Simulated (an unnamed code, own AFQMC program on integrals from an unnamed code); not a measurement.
# NbO+ (triplet): quantum Monte Carlo beside coupled cluster, def2-SVP

How near does AFQMC come to the top of the ladder for NbO+ (triplet)?

Computed with the unnamed code, Gaussian basis, and an in-house AFQMC program on its integrals; all values are calculated. Level: def2-SVP, frozen cores.

The runs, in order: PBE (unrestricted); r2SCAN (unrestricted); PBE0 (unrestricted); B3LYP (unrestricted); wB97M-V (unrestricted); B2PLYP (unrestricted); CCSD(T) on UHF; CCSDT(Q) on UHF; CCSD(T) on UHF; CCSD(T) on UHF; Phaseless AFQMC, CISD trial on UHF; Phaseless AFQMC, single-determinant trial on UHF; Free-projection AFQMC, CISD trial on UHF; CCSD(T) on ROHF; CCSDT(Q) on ROHF; Phaseless AFQMC, CISD trial on ROHF; Phaseless AFQMC, single-determinant trial on ROHF.

3 further runs of the same task are left out: 3 that didn't finish.

## Step 1: The geometry

The geometry is a PBE0/def2-TZVP stationary point (not a proven minimum) of the parent state, kept for this charge and spin. No spin-orbit coupling is included. Elements past krypton take def2 core potentials.

2 atoms, charge 1, spin multiplicity 3.

Atoms are counted from 1 here; the program's logs count them from 0.

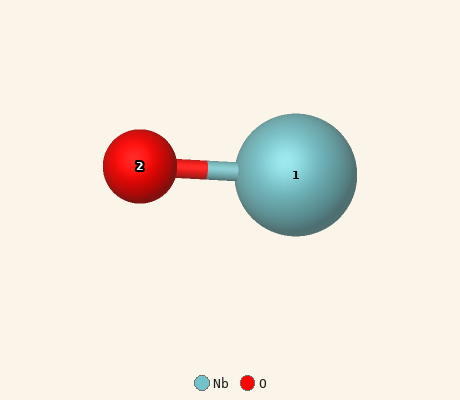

The structure; niobium teal, oxygen red; atoms are numbered from 1 in the order of the file.

## Step 2: PBE (unrestricted)

in.yaml reads:

```yaml
crystal:
  periodic: [false, false, false]
  atoms:
    - {symbol: Nb, position_ang: [0.000000, 0.000000, 0.000000]}
    - {symbol: O, position_ang: [0.000000, 0.000000, 1.674800]}
basis:
  gaussian: {orbitals: def2-SVP}
total_charge: 1
magnetization: {spin_polarized: true, initial_magnetization: 2}
hamiltonian: {xc: {name: PBE}}
output: {orbitals: {seedname: orbitals}}
```

On the command line:

```bash
> dft run in.yaml --threads 1 --pin off --events-out ev --progress --plain --max-ram 1843MiB
```

Standard output:

```text
Functional definition: PBE
  name "PBE"
  cite "Perdew, Burke & Ernzerhof, Phys. Rev. Lett. 77, 3865 (1996) doi:10.1103/PhysRevLett.77.3865"
  parent pbe
  parameter kappa = 0.804
  parameter beta = 0.06672455060314922
  exchange = pbe_x(kappa = kappa, mu = beta*pi^2/3)
  correlation = pbe_c(beta = beta)
420 factors; their error is unknown
mean field evaluation 1: about -3554.3436 eV, gradient 8.8e1 eV
mean field evaluation 2: about -3205.0856 eV, gradient 1.9e2 eV
mean field evaluation 4: about -3583.7701 eV, gradient 1.9e1 eV
mean field evaluation 8: about -3585.7736 eV, gradient 1.4e0 eV
mean field evaluation 16: about -3585.7738 eV, gradient 7.8e-4 eV
mean field evaluation 32: about -3583.5690 eV, gradient 1.0e1 eV
mean field evaluation 64: about -3584.1265 eV, gradient 1.4e0 eV
mean field -3585.77379725 eV, -131.7747565241 hartree, gradient 9.2e-6 eV, S^2 2.020928; 7 other end points of the search recorded, 0 dependent functions left out
reference -3585.77384964 eV, -131.7747584495 hartree; 11, 9 occupied and 34, 36 virtual orbitals, 420 factors
Total energy: -3585.77384964 eV, -131.7747584495 hartree
```

Run time: 6.5 s. Hardware: 1 thread of Arm Neoverse V2, shared host; peak memory 0.26 GiB.

From the report: ⟨S²⟩ of the determinant 2.021 (pure triplet: 2.00).

## Step 3: r2SCAN (unrestricted)

Edit in.yaml of step 2 so:

```diff
@@ -9,3 +9,2 @@
 magnetization: {spin_polarized: true, initial_magnetization: 2}
-hamiltonian: {xc: {name: PBE}}
-output: {orbitals: {seedname: orbitals}}
+hamiltonian: {xc: {name: r2SCAN}}
```

The command is unchanged.

Standard output, shortened:

```text
Functional definition: r2SCAN
  name "r2SCAN"
  cite "Furness, Kaplan, Ning, Perdew & Sun, J. Phys. Chem. Lett. 11, 8208 (2020) doi:10.1021/acs.jpclett.0c02405"
  cite "Furness, Kaplan, Ning, Perdew & Sun, J. Phys. Chem. Lett. 11, 9248 (2020) doi:10.1021/acs.jpclett.0c03077"
  parent r2scan
[...]
420 factors; their error is unknown
[...]
mean field -3586.82791543 eV, -131.8134946527 hartree, gradient 9.5e-6 eV, S^2 2.039975; 8 other end points of the search recorded, 0 dependent functions left out
reference -3586.82794165 eV, -131.8134956164 hartree; 11, 9 occupied and 34, 36 virtual orbitals, 420 factors
Total energy: -3586.82794165 eV, -131.8134956164 hartree
```

Wall time 11 s (1 thread of Arm Neoverse V2, shared host); peak memory 0.26 GiB.

From the report: ⟨S²⟩ of the determinant 2.040 (pure triplet: 2.00).

## Step 4: PBE0 (unrestricted)

Edit in.yaml of step 3 so:

```diff
@@ -9,2 +9,3 @@
 magnetization: {spin_polarized: true, initial_magnetization: 2}
-hamiltonian: {xc: {name: r2SCAN}}
+hamiltonian: {xc: {name: PBE0}}
+output: {orbitals: {seedname: orbitals}}
```

The command is unchanged.

Standard output, shortened:

```text
Functional definition: PBE0
  name "PBE0"
  cite "Adamo & Barone, J. Chem. Phys. 110, 6158 (1999) doi:10.1063/1.478522"
  cite "Perdew, Burke & Ernzerhof, Phys. Rev. Lett. 77, 3865 (1996) doi:10.1103/PhysRevLett.77.3865"
  parent pbe
[...]
455 factors; integrals over basis functions are off by at most 1.3e-3 eV
[...]
mean field -3584.64392815 eV, -131.7332346006 hartree, gradient 1.9e-5 eV, S^2 2.030632; 2 other end points of the search recorded, 0 dependent functions left out
reference -3584.64396789 eV, -131.7332360610 hartree; 11, 9 occupied and 34, 36 virtual orbitals, 455 factors
Total energy: -3584.64396789 eV, -131.7332360610 hartree
```

Run time: 2 s. Hardware: 1 thread of Arm Neoverse V2, shared host; peak memory 0.26 GiB.

From the report: ⟨S²⟩ of the determinant 2.031 (pure triplet: 2.00).

## Step 5: B3LYP (unrestricted)

Edit in.yaml of step 4 so:

```diff
@@ -9,3 +9,2 @@
 magnetization: {spin_polarized: true, initial_magnetization: 2}
-hamiltonian: {xc: {name: PBE0}}
-output: {orbitals: {seedname: orbitals}}
+hamiltonian: {xc: {name: B3LYP}}
```

Launched as before.

Standard output, shortened:

```text
Functional definition: B3LYP
  name "B3LYP"
  cite "Stephens, Devlin, Chabalowski & Frisch, J. Phys. Chem. 98, 11623 (1994) doi:10.1021/j100096a001"
  cite "Becke, Phys. Rev. A 38, 3098 (1988) doi:10.1103/PhysRevA.38.3098"
  cite "Lee, Yang & Parr, Phys. Rev. B 37, 785 (1988) doi:10.1103/PhysRevB.37.785"
  cite "Vosko, Wilk & Nusair, Can. J. Phys. 58, 1200 (1980) doi:10.1139/p80-159"
[...]
455 factors; integrals over basis functions are off by at most 1.3e-3 eV
[...]
mean field -3587.54263294 eV, -131.8397600367 hartree, gradient 2.2e-5 eV, S^2 2.019638; 2 other end points of the search recorded, 0 dependent functions left out
reference -3587.54285024 eV, -131.8397680225 hartree; 11, 9 occupied and 34, 36 virtual orbitals, 455 factors
Total energy: -3587.54285024 eV, -131.8397680225 hartree
```

Wall time 1.9 s (1 thread of Arm Neoverse V2, shared host); peak memory 0.26 GiB.

From the report: ⟨S²⟩ of the determinant 2.020 (pure triplet: 2.00).

## Step 6: wB97M-V (unrestricted)

Edit in.yaml of step 5 so:

```diff
@@ -9,2 +9,3 @@
 magnetization: {spin_polarized: true, initial_magnetization: 2}
-hamiltonian: {xc: {name: B3LYP}}
+hamiltonian: {xc: {name: wB97M-V}}
+output: {orbitals: {seedname: orbitals}}
```

Same command.

Standard output, shortened:

```text
Functional definition: wB97M-V
  name "wB97M-V"
  cite "Mardirossian & Head-Gordon, J. Chem. Phys. 144, 214110 (2016) doi:10.1063/1.4952647"
  cite "Becke, J. Chem. Phys. 107, 8554 (1997) doi:10.1063/1.475007"
  cite "Vydrov & Van Voorhis, J. Chem. Phys. 133, 244103 (2010) doi:10.1063/1.3521275"
  # Of w^i u^j: cxij and so on, Table III.
[...]
  gx(w, u) = 1 - cx + cx01*u + cx10*w
  gss(w, u) = css00 + css04*u^4 + css10*w + css20*w^2 + css43*w^4*u^3
  gos(w, u) = cos00 + cos10*w + (cos20 + cos21*u)*w^2 + (cos60 + cos61*u)*w^6
[...]
      + integral(e_c_pw_mod_opposite_spin*gos(b97_w_opposite, b97_u_opposite)) + vv10(b, c)
455 factors; integrals over basis functions are off by at most 1.3e-3 eV
110 factors; integrals over basis functions are off by at most 4.5e-5 eV
[...]
mean field -3584.16294961 eV, -131.7155589652 hartree, gradient 2.3e-5 eV, S^2 2.019703; 4 other end points of the search recorded, 0 dependent functions left out
reference -3584.16301322 eV, -131.7155613029 hartree; 11, 9 occupied and 34, 36 virtual orbitals, 455 factors
Total energy: -3584.16301322 eV, -131.7155613029 hartree
```

Run time: 15 s. Hardware: 1 thread of Arm Neoverse V2, shared host; peak memory 0.26 GiB.

From the report: ⟨S²⟩ of the determinant 2.020 (pure triplet: 2.00).

## Step 7: B2PLYP (unrestricted)

Edit in.yaml of step 6 so:

```diff
@@ -9,3 +9,3 @@
 magnetization: {spin_polarized: true, initial_magnetization: 2}
-hamiltonian: {xc: {name: wB97M-V}}
-output: {orbitals: {seedname: orbitals}}
+hamiltonian: {xc: {name: B2PLYP}}
+correlation: {electrons: outside_noble_gas}
```

The command is unchanged.

Standard output, shortened:

```text
Functional definition: B2PLYP
  name "B2PLYP"
  cite "Grimme, J. Chem. Phys. 124, 034108 (2006) doi:10.1063/1.2148954"
  cite "Becke, Phys. Rev. A 38, 3098 (1988) doi:10.1103/PhysRevA.38.3098"
  cite "Lee, Yang & Parr, Phys. Rev. B 37, 785 (1988) doi:10.1103/PhysRevB.37.785"
[...]
455 factors; integrals over basis functions are off by at most 1.3e-3 eV
[...]
mean field -3578.10004428 eV, -131.4927513040 hartree, gradient 2.1e-6 eV, S^2 2.042026; 5 other end points of the search recorded, 0 dependent functions left out
5 core orbitals not correlated: weight in the atoms' cores, before any rotation towards them, 0.962 or more for the frozen orbitals, at most 0.032 for the correlated occupied ones
reference -3578.10018065 eV, -131.4927563156 hartree; 6, 4 occupied and 34, 36 virtual orbitals, 455 factors
second order -11.23066135 eV of doubles, -0.00000000 eV of singles
Total energy: -3581.13245922 eV, -131.6041904976 hartree
```

It took 4.8 s on 1 thread of Arm Neoverse V2, shared host; peak memory 0.26 GiB.

From the report: ⟨S²⟩ of the determinant 2.042 (pure triplet: 2.00).

## Step 8: CCSD(T) on UHF

Edit in.yaml of step 7 so:

```diff
@@ -9,3 +9,2 @@
 magnetization: {spin_polarized: true, initial_magnetization: 2}
-hamiltonian: {xc: {name: B2PLYP}}
-correlation: {electrons: outside_noble_gas}
+correlation: {method: ccsd_t, electrons: outside_noble_gas, hamiltonian_folder: ham}
```

The command is unchanged.

Standard output, shortened:

```text
Functional definition: HF
  name "HF"
  cite "Fock, Z. Phys. 61, 126 (1930) doi:10.1007/BF01340294"
  parent pbe
[...]
455 factors; integrals over basis functions are off by at most 1.3e-3 eV
[...]
mean field -3562.17871191 eV, -130.9076531313 hartree, gradient 1.5e-6 eV, S^2 2.150180; 20 other end points of the search recorded, 0 dependent functions left out
determinant -3562.17871191 eV, -130.9076531313 hartree, with singles and doubles -3569.81203240 eV, -131.1881724851 hartree
determinant -3561.37695635 eV, -130.8781891578 hartree, with singles and doubles -3569.12595795 eV, -131.1629597141 hartree
determinant -3560.66723749 eV, -130.8521074707 hartree, with singles and doubles -3568.07241686 eV, -131.1242427931 hartree
determinant -3560.65255326 eV, -130.8515678352 hartree, with singles and doubles -3568.06874724 eV, -131.1241079371 hartree
[...]
determinant -3558.46206303 eV, -130.7710688041 hartree, with singles and doubles -3564.48429713 eV, -130.9923818251 hartree
determinant -3558.35083299 eV, -130.7669811757 hartree, with singles and doubles -3563.98575129 eV, -130.9740606035 hartree
determinant -3558.30363001 eV, -130.7652464982 hartree, with singles and doubles -3564.31650361 eV, -130.9862155272 hartree
5 core orbitals not correlated: weight in the atoms' cores, before any rotation towards them, 0.940 or more for the frozen orbitals, at most 0.052 for the correlated occupied ones
reference -3562.17871191 eV, -130.9076531313 hartree; 6, 4 occupied and 34, 36 virtual orbitals, 455 factors
second order -8.07914657 eV of doubles, -0.00000000 eV of singles
cycle   1  -7.63577109 eV  change   -2.5e-3 eV  update   3.9e-3
[...]
cycle   9  -7.64246491 eV  change    6.2e-6 eV  update   4.8e-6
perturbative correction -0.47366359 eV, -0.0174068160 hartree
Total energy: -3570.29484041 eV, -131.2059153523 hartree
```

Wall time 8 s (1 thread of Arm Neoverse V2, shared host); peak memory 0.26 GiB.

From the report: ⟨S²⟩ of the determinant 2.150 (pure triplet: 2.00); correlation -8.1161 eV; T1 0.044; largest double amplitude 0.06.

This run also writes the integrals to the folder ham.

## Step 9: CCSDT(Q) on UHF

Edit in.yaml of step 8 so:

```diff
@@ -9,2 +9,2 @@
 magnetization: {spin_polarized: true, initial_magnetization: 2}
-correlation: {method: ccsd_t, electrons: outside_noble_gas, hamiltonian_folder: ham}
+correlation: {method: ccsdt_q, electrons: outside_noble_gas}
```

Launched as before.

Standard output, shortened:

```text
Functional definition: HF
  name "HF"
  cite "Fock, Z. Phys. 61, 126 (1930) doi:10.1007/BF01340294"
  parent pbe
[...]
769 factors; integrals over basis functions are off by at most 1.7e-7 eV
[...]
mean field -3562.17881521 eV, -130.9076569274 hartree, gradient 2.8e-6 eV, S^2 2.150178; 18 other end points of the search recorded, 0 dependent functions left out
determinant -3562.17881521 eV, -130.9076569274 hartree, with singles and doubles -3569.81212612 eV, -131.1881759295 hartree
determinant -3561.37704635 eV, -130.8781924653 hartree, with singles and doubles -3569.12604660 eV, -131.1629629722 hartree
determinant -3560.66733456 eV, -130.8521110381 hartree, with singles and doubles -3568.07251654 eV, -131.1242464562 hartree
determinant -3560.65265075 eV, -130.8515714180 hartree, with singles and doubles -3568.06884692 eV, -131.1241116004 hartree
determinant -3559.38796680 eV, -130.8050951401 hartree, with singles and doubles -3565.09731562 eV, -131.0149098393 hartree
determinant -3558.92152627 eV, -130.7879537669 hartree, with singles and doubles -3566.50368667 eV, -131.0665930222 hartree
determinant -3558.57982574 eV, -130.7753965040 hartree, with singles and doubles -3564.56038223 eV, -130.9951779011 hartree
determinant -3558.38977081 eV, -130.7684121139 hartree, with singles and doubles -3564.03996180 eV, -130.9760528029 hartree
5 core orbitals not correlated: weight in the atoms' cores, before any rotation towards them, 0.940 or more for the frozen orbitals, at most 0.052 for the correlated occupied ones
reference -3562.17881521 eV, -130.9076569274 hartree; 6, 4 occupied and 34, 36 virtual orbitals, 769 factors
second order -8.07915121 eV of doubles, -0.00000000 eV of singles
cycle   1  -6.81414241 eV  change     1.3e0 eV  update   2.2e-1
[...]
cycle  25  -8.15670519 eV  change   -1.0e-7 eV  update   5.9e-7
perturbative correction -0.04422021 eV, -0.0016250627 hartree
Total energy: -3570.37974060 eV, -131.2090353768 hartree
```

It took 30 s on 1 thread of Arm Neoverse V2, shared host; peak memory 0.34 GiB.

From the report: ⟨S²⟩ of the determinant 2.150 (pure triplet: 2.00); correlation -8.2009 eV; T1 0.047; largest double amplitude 0.07.

## Step 10: CCSD(T) on UHF

in.yaml reads:

```yaml
crystal:
  periodic: [false, false, false]
  atoms:
    - {symbol: Nb, position_ang: [0.000000, 0.000000, 0.000000]}
    - {symbol: O, position_ang: [0.000000, 0.000000, 1.674800]}
basis:
  gaussian: {orbitals: def2-TZVPP}
total_charge: 1
magnetization: {spin_polarized: true, initial_magnetization: 2}
correlation: {method: ccsd_t, electrons: outside_noble_gas}
```

Same command.

Standard output, shortened:

```text
Functional definition: HF
  name "HF"
  cite "Fock, Z. Phys. 61, 126 (1930) doi:10.1007/BF01340294"
  parent pbe
[...]
582 factors; integrals over basis functions are off by at most 9.0e-4 eV
[...]
mean field -3565.30459741 eV, -131.0225273044 hartree, gradient 1.2e-6 eV, S^2 2.142763; 21 other end points of the search recorded, 0 dependent functions left out
determinant -3565.30459741 eV, -131.0225273044 hartree, with singles and doubles -3574.53897032 eV, -131.3618842498 hartree
determinant -3564.52708528 eV, -130.9939542608 hartree, with singles and doubles -3573.78038797 eV, -131.3340068625 hartree
determinant -3563.81255913 eV, -130.9676959092 hartree, with singles and doubles -3572.83584125 eV, -131.2992954110 hartree
determinant -3563.79426074 eV, -130.9670234557 hartree, with singles and doubles -3572.82897534 eV, -131.2990430934 hartree
[...]
determinant -3561.74781165 eV, -130.8918178389 hartree, with singles and doubles -3569.36128382 eV, -131.1716077805 hartree
determinant -3561.61790003 eV, -130.8870436747 hartree, with singles and doubles -3568.95037373 eV, -131.1565071131 hartree
determinant -3561.33732304 eV, -130.8767326605 hartree, with singles and doubles -3568.40435823 eV, -131.1364414136 hartree
5 core orbitals not correlated: weight in the atoms' cores, before any rotation towards them, 0.937 or more for the frozen orbitals, at most 0.055 for the correlated occupied ones
reference -3565.30459741 eV, -131.0225273044 hartree; 6, 4 occupied and 76, 78 virtual orbitals, 582 factors
second order -9.75638185 eV of doubles, -0.00000000 eV of singles
cycle   1  -9.16527435 eV  change   -8.6e-1 eV  update   2.9e-2
[...]
cycle  13  -9.22590256 eV  change    9.2e-6 eV  update   1.2e-5
perturbative correction -0.64525188 eV, -0.0237125692 hartree
Total energy: -3575.17575184 eV, -131.3852855390 hartree
```

Wall time 27 s (1 thread of Arm Neoverse V2, shared host); peak memory 0.35 GiB.

From the report: ⟨S²⟩ of the determinant 2.143 (pure triplet: 2.00); correlation -9.8712 eV; T1 0.042; largest double amplitude 0.04.

## Step 11: CCSD(T) on UHF

Edit in.yaml of step 10 so:

```diff
@@ -6,3 +6,3 @@
 basis:
-  gaussian: {orbitals: def2-TZVPP}
+  gaussian: {orbitals: "def2-QZVPP.json"}
 total_charge: 1
```

Launched as before.

Standard output, shortened:

```text
Functional definition: HF
  name "HF"
  cite "Fock, Z. Phys. 61, 126 (1930) doi:10.1007/BF01340294"
  parent pbe
[...]
914 factors; integrals over basis functions are off by at most 9.5e-4 eV
[...]
mean field -3565.44026742 eV, -131.0275130854 hartree, gradient 2.3e-6 eV, S^2 2.138966; 20 other end points of the search recorded, 0 dependent functions left out
determinant -3565.44026742 eV, -131.0275130854 hartree, with singles and doubles -3575.27389202 eV, -131.3888921240 hartree
determinant -3564.67334302 eV, -130.9993291335 hartree, with singles and doubles -3574.50384145 eV, -131.3605932874 hartree
determinant -3563.96736674 eV, -130.9733849838 hartree, with singles and doubles -3573.59528908 eV, -131.3272046037 hartree
determinant -3563.94715346 eV, -130.9726421596 hartree, with singles and doubles -3573.58728152 eV, -131.3269103312 hartree
[...]
determinant -3562.01536184 eV, -130.9016501268 hartree, with singles and doubles -3570.14833777 eV, -131.2005314796 hartree
determinant -3561.96585544 eV, -130.8998308001 hartree, with singles and doubles -3571.54646609 eV, -131.2519117478 hartree
determinant -3561.80586293 eV, -130.8939511838 hartree, with singles and doubles -3569.72594273 eV, -131.1850087482 hartree
5 core orbitals not correlated: weight in the atoms' cores, before any rotation towards them, 0.938 or more for the frozen orbitals, at most 0.054 for the correlated occupied ones
reference -3565.44026742 eV, -131.0275130854 hartree; 6, 4 occupied and 127, 129 virtual orbitals, 914 factors
second order -10.35383662 eV of doubles, -0.00000000 eV of singles
cycle   1  -9.67970700 eV  change   -7.0e-1 eV  update   2.8e-2
[...]
cycle  14  -9.74183625 eV  change   -8.3e-6 eV  update   9.1e-6
perturbative correction -0.69359641 eV, -0.0254891978 hartree
Total energy: -3575.87570007 eV, -131.4110081620 hartree
```

It took 86 s on 1 thread of Arm Neoverse V2, shared host; peak memory 1.1 GiB.

From the report: ⟨S²⟩ of the determinant 2.139 (pure triplet: 2.00); correlation -10.4354 eV; T1 0.042; largest double amplitude 0.03.

## Step 12: Phaseless AFQMC, CISD trial on UHF

It reads the integrals that the CCSD(T) run on this determinant wrote.

On the command line:

```bash
> afqmc ham --method phaseless --trial cisd --walkers 60 --populations 1 --least-time 40 --time-step 0.005 --steps-per-block 50 --equilibration-blocks 40 --max-blocks 300 --target-error 0.00038 --factor-cut 1e-05 --start spin_pure --seed 3172 --release-times 0.24,0.6,1.2,2,3,4.2 --release-step 0.04 --release-every 4 --taylor-order 6
```

Standard output:

```text
orbitals 40  electrons 6 4  factors 333 of 455
reference energy -130.90765313 Eh
CCSD correlation -0.28085537 Eh in 15 cycles, weight of the determinant in the CISD state 0.8666
energy of the start -131.182328 Eh
 block  time / (1/Eh)  mean weight  energy / Eh
     1     0.250  0.9999  -131.186549
     2     0.500  1.0009  -131.196576
     3     0.750  1.0013  -131.202347
     4     1.000  1.0008  -131.194144
     5     1.250  1.0005  -131.211584
     6     1.500  1.0014  -131.205826
     7     1.750  0.9975  -131.210062
     8     2.000  0.9989  -131.228663
     9     2.250  0.9993  -131.256371
    10     2.500  0.9997  -131.209955
    17     4.250  1.0029  -131.208801
    25     6.250  1.0016  -131.214955
    33     8.250  1.0022  -131.194274
    41    10.250  0.9980  -131.210950
    49    12.250  1.0046  -131.200257
    57    14.250  1.0012  -131.211027
    65    16.250  0.9990  -131.198663
    73    18.250  1.0003  -131.209364
    81    20.250  1.0016  -131.209285
    89    22.250  0.9970  -131.214585
    97    24.250  1.0007  -131.230872
   105    26.250  0.9999  -131.218927
   113    28.250  0.9966  -131.206558
   121    30.250  1.0018  -131.197607
   129    32.250  1.0006  -131.192090
   137    34.250  1.0037  -131.195363
   145    36.250  0.9992  -131.191672
   153    38.250  1.0024  -131.215972
   161    40.250  1.0036  -131.208204
   169    42.250  1.0002  -131.201635
   177    44.250  0.9989  -131.193667
   185    46.250  1.0005  -131.207528
   193    48.250  1.0026  -131.198729
   201    50.250  0.9991  -131.200961
   209    52.250  0.9994  -131.206057
   217    54.250  1.0022  -131.219942
   225    56.250  1.0031  -131.207389
   233    58.250  1.0030  -131.222835
   241    60.250  1.0015  -131.201190
   249    62.250  1.0022  -131.199190
   257    64.250  1.0013  -131.246445
   265    66.250  1.0022  -131.227599
   273    68.250  0.9993  -131.194886
   281    70.250  0.9977  -131.221168
   289    72.250  1.0017  -131.222472
   297    74.250  1.0002  -131.213892
   305    76.250  0.9937  -131.201571
   313    78.250  0.9981  -131.209081
   321    80.250  1.0014  -131.224611
   329    82.250  0.9990  -131.198281
   337    84.250  1.0007  -131.196392
blocks merged  error / Eh  count
     1  0.000806  300
     2  0.001043  150
     4  0.001321  75
     8  0.001504  37
    16  0.001836  18
    32  0.002268  9
released: time / (1/Eh)  energy / Eh  error  mean overlap
  0.24  -131.208738  0.001687  1.0042
  0.60  -131.209113  0.001182  0.9894
  1.20  -131.205877  0.001253  1.0067
  2.00  -131.207622  0.001426  0.9958
  3.00  -131.203378  0.001877  1.0487
  4.20  -131.202054  0.003668  1.1121
energy -131.208751 +/- 0.001836 Eh
```

Energy -3570.3720 ± 0.0500 eV. The run doesn't count as converged. Caveats: constraint bias not in the error; error above the target. The error still grows with block length (0.0409 to 0.0617 eV), so the bar may be too small.

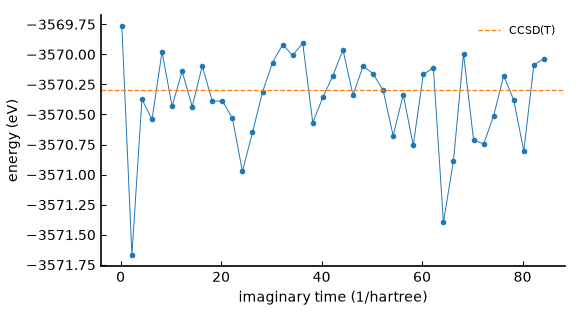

Block energies along the walk.

[end of part 1 of 2]
